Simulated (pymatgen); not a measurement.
# V₂CoO₆ seen with X-rays and with neutrons

V₂CoO₆ (space group C2, No. 5), a = 9.256 Å, b = 3.508 Å, c = 6.626 Å and β = 111.5°. The two patterns below are simulations from the same structure, for X-rays of 0.7749 Å and neutrons of 1.594 Å (without magnetic scattering). The axis Q = 4π sin θ/λ doesn’t depend on the wavelength, so lines of the same planes stand at the same place.

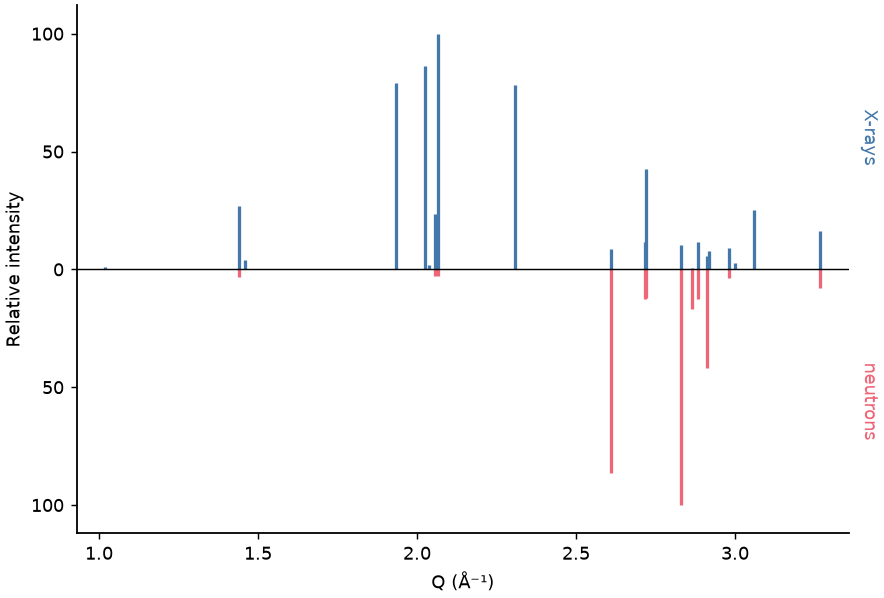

In the range that both cover, (201) (d = 3.043 Å) is the strongest line with X-rays and (310) (d = 2.221 Å) with neutrons. (310) goes from 10 % with X-rays to 100 % with neutrons. (201) goes from 100 % with X-rays to 3 % with neutrons. X-rays scatter from electrons, so Co with 27 of them outweighs O with 8, and the atoms' scattering falls off towards high Q. Neutrons scatter from nuclei, without such a fall-off, and with scattering lengths that have nothing to do with the number of electrons: 2.5 fm for Co, −0.4 fm for V and 5.8 fm for O. The negative sign of V means a phase opposite to that of the other nuclei. Both patterns are scaled to their strongest line in the range shown; lines under about 2 % are missing.

Measured cost of the runs behind these results (pymatgen, V2CoO6), all on 1 thread of Arm Neoverse V1, shared host:

| run | wall time |
| --- | --- |
| X-ray powder pattern | 1.5 s |
| neutron powder pattern | 1.5 s |
